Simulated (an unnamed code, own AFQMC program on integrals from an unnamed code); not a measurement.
# GeNH2 (quartet): quantum Monte Carlo beside coupled cluster at distance Ge1–N2 = 3.519 Å, cc-pVDZ, part 2 of 2

unnamed code, Gaussian basis, and an in-house AFQMC program on its integrals; all values are calculated; cc-pVDZ, frozen cores. The steps go on from the part before.

### 12 CCSD(T) on ROHF

File in.yaml:

```yaml
crystal:
  periodic: [false, false, false]
  atoms:
    - {symbol: Ge, position_ang: [-0.048257, 0.000000, 0.544184]}
    - {symbol: N, position_ang: [0.145382, 0.000001, -2.969485]}
    - {symbol: H, position_ang: [0.728735, -1.258240, 1.023460]}
    - {symbol: H, position_ang: [0.728734, 1.258240, 1.023461]}
basis:
  gaussian: {orbitals: cc-pVDZ}
magnetization: {spin_polarized: false, initial_magnetization: 3}
correlation: {method: ccsd_t, electrons: outside_noble_gas, hamiltonian_folder: ham}
```

Started as:

```
dft run in.yaml --threads 1 --pin off --events-out ev --progress --plain --max-ram 1382MiB
```

The log of the run, shortened:

```text
Functional definition: HF
  name "HF"
  cite "Fock, Z. Phys. 61, 126 (1930) doi:10.1007/BF01340294"
  parent pbe
[...]
551 factors; integrals over basis functions are off by at most 1.1e-3 eV
[...]
mean field -57982.70427515 eV, -2130.8250800234 hartree, gradient 1.7e-6 eV, S^2 3.750000; 1 other end points of the search recorded, 0 dependent functions left out
[...]
15 core orbitals not correlated: weight in the atoms' cores, before any rotation towards them, 0.999 or more for the frozen orbitals, at most 0.000 for the correlated occupied ones
reference -57982.70427515 eV, -2130.8250800234 hartree; 7, 4 occupied and 29, 32 virtual orbitals, 551 factors
second order -4.22425087 eV of doubles, -0.04927567 eV of singles
cycle   1  -5.12024722 eV  change   -8.5e-1 eV  update   6.7e-2
[...]
cycle  15  -5.43469787 eV  change   -8.4e-6 eV  update   9.7e-6
perturbative correction -0.07430318 eV, -0.0027305915 hartree
Total energy: -57988.21327621 eV, -2131.0275320779 hartree
```

Wall time 2.2 s (1 thread of Intel Xeon 6975P-C (Granite Rapids), shared host).

From the report: correlation -5.5090 eV; T1 0.017; largest double amplitude 0.10.

This run also writes the integrals to the folder ham.

### 13 CCSDT(Q) on ROHF

in.yaml: that of step 12 with these lines changed.

```diff
@@ -10,2 +10,2 @@
 magnetization: {spin_polarized: false, initial_magnetization: 3}
-correlation: {method: ccsd_t, electrons: outside_noble_gas, hamiltonian_folder: ham}
+correlation: {method: ccsdt_q, electrons: outside_noble_gas}
```

Same command.

The log of the run, shortened:

```text
Functional definition: HF
  name "HF"
  cite "Fock, Z. Phys. 61, 126 (1930) doi:10.1007/BF01340294"
  parent pbe
[...]
962 factors; integrals over basis functions are off by at most 9.7e-8 eV
[...]
mean field -57982.70436394 eV, -2130.8250832863 hartree, gradient 2.2e-6 eV, S^2 3.750000; 1 other end points of the search recorded, 0 dependent functions left out
[...]
15 core orbitals not correlated: weight in the atoms' cores, before any rotation towards them, 0.999 or more for the frozen orbitals, at most 0.000 for the correlated occupied ones
reference -57982.70436394 eV, -2130.8250832863 hartree; 7, 4 occupied and 29, 32 virtual orbitals, 962 factors
second order -4.22427934 eV of doubles, -0.04927540 eV of singles
cycle   1  -5.12025208 eV  change   -8.5e-1 eV  update   7.0e-2
[...]
cycle  40  -5.52830762 eV  change   -2.5e-7 eV  update   1.2e-6
perturbative correction -0.00323718 eV, -0.0001189642 hartree
Total energy: -57988.23590875 eV, -2131.0283638084 hartree
```

Wall time 18 s (1 thread of Intel Xeon 6975P-C (Granite Rapids), shared host); peak memory 0.43 GiB.

From the report: correlation -5.5315 eV; T1 0.017; largest double amplitude 0.12.

### 14 Phaseless AFQMC, CISD trial on ROHF

It reads the integrals that the CCSD(T) run on this determinant wrote.

Started as:

```
afqmc ham --method phaseless --trial cisd --walkers 60 --populations 1 --least-time 40 --time-step 0.005 --steps-per-block 50 --equilibration-blocks 40 --max-blocks 300 --target-error 0.0008 --factor-cut 1e-05 --start spin_pure --seed 8105 --release-times 0.24,0.51,0.99,1.62,2.4 --release-step 0.03 --release-every 4 --taylor-order 6
```

The log of the run:

```text
orbitals 36  electrons 7 4  factors 257 of 551
reference energy -2130.82508002 Eh
CCSD correlation -0.19972171 Eh in 18 cycles, weight of the determinant in the CISD state 0.8878
energy of the start -2131.024800 Eh
 block  time / (1/Eh)  mean weight  energy / Eh
     1     0.250  0.9980  -2131.022247
     2     0.500  1.0008  -2131.022282
     3     0.750  1.0016  -2131.022788
     4     1.000  0.9988  -2131.026498
     5     1.250  0.9994  -2131.026923
     6     1.500  1.0003  -2131.027018
     7     1.750  1.0010  -2131.025335
     8     2.000  0.9996  -2131.026708
     9     2.250  1.0023  -2131.027546
    10     2.500  0.9991  -2131.026882
    11     2.750  1.0014  -2131.027825
    16     4.000  1.0002  -2131.026881
    21     5.250  1.0000  -2131.027479
    26     6.500  1.0003  -2131.028966
    31     7.750  0.9966  -2131.027051
    36     9.000  1.0009  -2131.026370
    41    10.250  0.9981  -2131.032086
    46    11.500  0.9993  -2131.030663
    51    12.750  1.0001  -2131.026315
    56    14.000  0.9993  -2131.028029
    61    15.250  0.9985  -2131.026623
    66    16.500  1.0020  -2131.025738
    71    17.750  0.9993  -2131.024514
    76    19.000  1.0005  -2131.024690
    81    20.250  0.9979  -2131.025810
    86    21.500  0.9984  -2131.025487
    91    22.750  0.9994  -2131.029352
    96    24.000  0.9984  -2131.027144
   101    25.250  1.0003  -2131.028337
   106    26.500  1.0008  -2131.026682
   111    27.750  0.9997  -2131.026969
   116    29.000  1.0017  -2131.031054
   121    30.250  0.9988  -2131.030330
   126    31.500  1.0003  -2131.028369
   131    32.750  1.0011  -2131.026766
   136    34.000  1.0005  -2131.028563
   141    35.250  1.0017  -2131.030379
   146    36.500  1.0002  -2131.025558
   151    37.750  0.9987  -2131.028497
   156    39.000  0.9986  -2131.026262
   161    40.250  1.0004  -2131.033749
   166    41.500  0.9997  -2131.026894
   171    42.750  0.9978  -2131.026003
   176    44.000  1.0013  -2131.023072
   181    45.250  0.9986  -2131.027446
   186    46.500  0.9970  -2131.026754
   191    47.750  1.0012  -2131.025718
   196    49.000  1.0012  -2131.025996
blocks merged  error / Eh  count
     1  0.000169  160
     2  0.000203  80
     4  0.000219  40
     8  0.000264  20
    16  0.000262  10
released: time / (1/Eh)  energy / Eh  error  mean overlap
  0.24  -2131.028044  0.000305  1.0009
  0.51  -2131.027856  0.000310  1.0046
  0.99  -2131.028202  0.000358  1.0182
  1.62  -2131.028013  0.000352  1.0078
  2.40  -2131.028598  0.000460  0.9926
energy -2131.027765 +/- 0.000264 Eh
```

Energy -57988.2196 ± 0.0072 eV. Caveats: constraint bias not in the error.

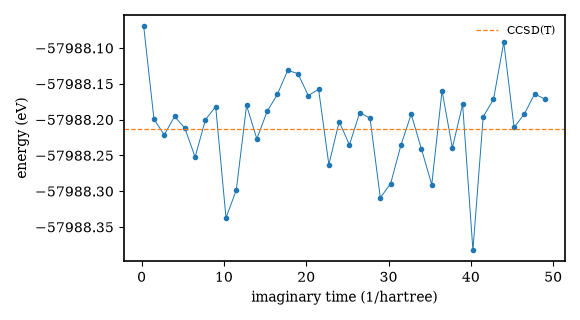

Block energies along the walk.

### 15 All levels side by side

On the UHF determinant, counted from CCSDT(Q) (a yardstick, not exact):

| level | energy (eV) | from CCSDT(Q) (meV) | statistical error (meV) |
| --- | --- | --- | --- |
| HF | -57982.9287 | +5306.7 |  |
| MP2 | -57986.9144 | +1321.0 |  |
| CCSD | -57988.1315 | +103.9 |  |
| CCSD(T) | -57988.2070 | +28.4 |  |
| CCSDT(Q) | -57988.2354 | 0.0 |  |
| Phaseless AFQMC, CISD trial, step 0.005, 60 walkers | -57988.2326 | +2.8 | 8.6 |
| Phaseless AFQMC, single-determinant trial, step 0.005, 120 walkers | -57988.1762 | +59.2 | 29.9 |

On the ROHF determinant, counted from CCSDT(Q) (a yardstick, not exact):

| level | energy (eV) | from CCSDT(Q) (meV) | statistical error (meV) |
| --- | --- | --- | --- |
| HF | -57982.7043 | +5531.6 |  |
| MP2 | -57986.9778 | +1258.1 |  |
| CCSD | -57988.1390 | +96.9 |  |
| CCSD(T) | -57988.2133 | +22.6 |  |
| CCSDT(Q) | -57988.2359 | 0.0 |  |
| Phaseless AFQMC, CISD trial, step 0.005, 60 walkers | -57988.2196 | +16.3 | 7.2 |

The functionals' totals stand on their own zeros and serve differences with other points: PBE -58022.918 eV; r2SCAN -58032.554 eV; PBE0 -58024.759 eV; B3LYP -58035.025 eV; wB97M-V -58029.933 eV; B2PLYP -58020.977 eV.

### 16 What came out

What follows sums up all 2 parts.

| quantity | value |
| --- | --- |
| CCSD(T) on UHF from CCSDT(Q) | +28.4 meV |
| Phaseless AFQMC, CISD trial on UHF from CCSDT(Q) | +2.8 ± 8.6 meV |
| Phaseless AFQMC, single-determinant trial on UHF from CCSDT(Q) | +59.2 ± 29.9 meV |
| CCSD(T) on ROHF from CCSDT(Q) | +22.6 meV |
| Phaseless AFQMC, CISD trial on ROHF from CCSDT(Q) | +16.3 ± 7.2 meV |

What this shows: On UHF the phaseless walk with the CISD trial lies +2.8 meV from CCSDT(Q), within three error bars. On ROHF the phaseless walk with the CISD trial lies +16.3 meV from CCSDT(Q), within three error bars. Error bars are statistical and leave out the constraint, the time step and what remains of the start.
